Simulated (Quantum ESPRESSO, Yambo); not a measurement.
Related calculations, starting from TiO2 (Anatase).

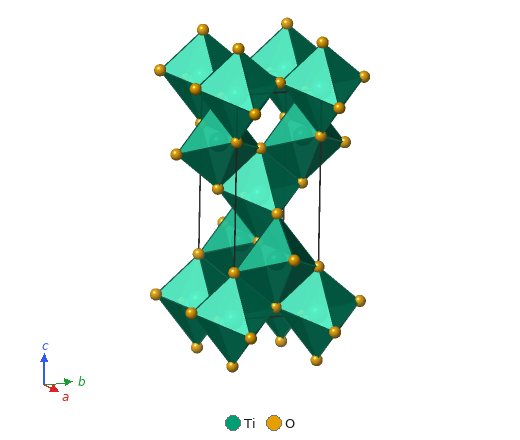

The structure (titanium teal, oxygen orange). Some periodic images of atoms are drawn too.

It takes space group I4_1/amd (No. 141, tetragonal). Conventional cell: a = 3.784 Å, b = 3.784 Å, c = 9.515 Å, α = 90.00°, β = 90.00°, γ = 90.00°. Nearest to Ti lie 6 O at 1.93 to 1.98 Å. O has 3 Ti at 1.93 to 1.98 Å nearest. Farther neighbours and most contacts between anions are not listed.

```cif
data_structure
_symmetry_space_group_name_H-M 'P 1'
_symmetry_Int_Tables_number 1
_cell_length_a 5.4582
_cell_length_b 5.4582
_cell_length_c 5.4582
_cell_angle_alpha 139.435
_cell_angle_beta 139.435
_cell_angle_gamma 58.713
_cell_volume 68.13
loop_
_atom_site_label
_atom_site_type_symbol
_atom_site_fract_x
_atom_site_fract_y
_atom_site_fract_z
_atom_site_occupancy
Ti1 Ti 0.00000 0.00000 0.00000 1
Ti2 Ti 0.75000 0.25000 0.50000 1
O3 O 0.20810 0.20810 0.00000 1
O4 O 0.95810 0.45810 0.50000 1
O5 O 0.54190 0.04190 0.50000 1
O6 O 0.79190 0.79190 0.00000 1
```

The cell and positions come from the Crystallography Open Database and are kept as given unless a step says otherwise.

G0W0 on PBE (4×4×4 mesh, Godby-Needs plasmon pole) with the bands raised and the other setting held. Program: Yambo 5.3.0.

| run | 1000 / bands | G0W0 gap (eV) |
| --- | --- | --- |
| 308 bands, screening to 122.5 eV | 3.247 | 3.611 |
| 227 bands, screening to 122.5 eV | 4.405 | 3.638 |
| 156 bands, screening to 122.5 eV | 6.41 | 3.673 |
| 95 bands, screening to 122.5 eV | 10.53 | 3.732 |
| 40 bands, screening to 122.5 eV | 25 | 3.869 |

Q: Fit the values against 1000 / bands by a straight line and predict the withheld run, 59 bands, screening to 122.5 eV (1000 / bands = 16.95). How good is the prediction?

Least squares: the means are x = 9.918 and y = 3.705 eV; Σ(x − x̄)(y − ȳ) = 3.608 and Σ(x − x̄)² = 315, so the slope is 0.01145.

G0W0: 3.591 +0.01145 x eV, with an r.m.s. residual of 0.013 eV. It predicts 3.785 eV; the run gave 3.755 eV, a miss of −0.030 eV, 12 % of the range of the series. The form holds roughly.

With all rows in place the slope between neighbours lies between +0.003685 and +0.02317, so the series is no line and its intercept is not to be trusted; the two rows nearest to it give 3.536 eV.

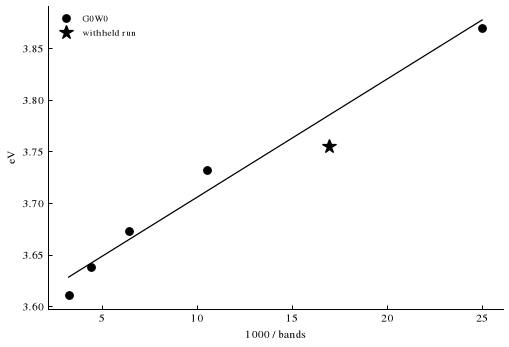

The fit and the withheld run.

Bands and cutoff are coupled, so one setting never gives the basis limit.

Limits: not at the basis limit.

Measured cost of this study's runs, whether or not they are used above (PBE, TiO2, 6 atoms, cutoff 76 Ry), on shared hosts:

| program | run | k-mesh | bands | hardware | wall time |
| --- | --- | --- | --- | --- | --- |
| Quantum ESPRESSO's pw.x | SCF | 8×8×8 | – | 4 MPI ranks of Arm Neoverse V1 | 2.3 min |
| Quantum ESPRESSO's pw.x | states at fixed density | 4×4×4 | 308 | 4 MPI ranks of Arm Neoverse V1 | 2.1 min |

Each time is that of one step. Some steps read the files of earlier runs, which need not all be listed here.

[Paths, hosts, dates, memory and timing lines, banners, echoed tables and standing remarks are left out of the program output.]

[Logs are printed without paths, hosts, clocks, repeated set-up lines and the standing remarks that a program may print on its own settings, such as how far it seeks lower states.]

[Runs of the session that timed out or met a known fault of the program may be left out.]

[Hosts, paths, dates, database ids (printed as entryN), source tags and the programs' standing remarks are cut or masked in the printed files.]

[This study's Quantum ESPRESSO runs used version 7.5.]
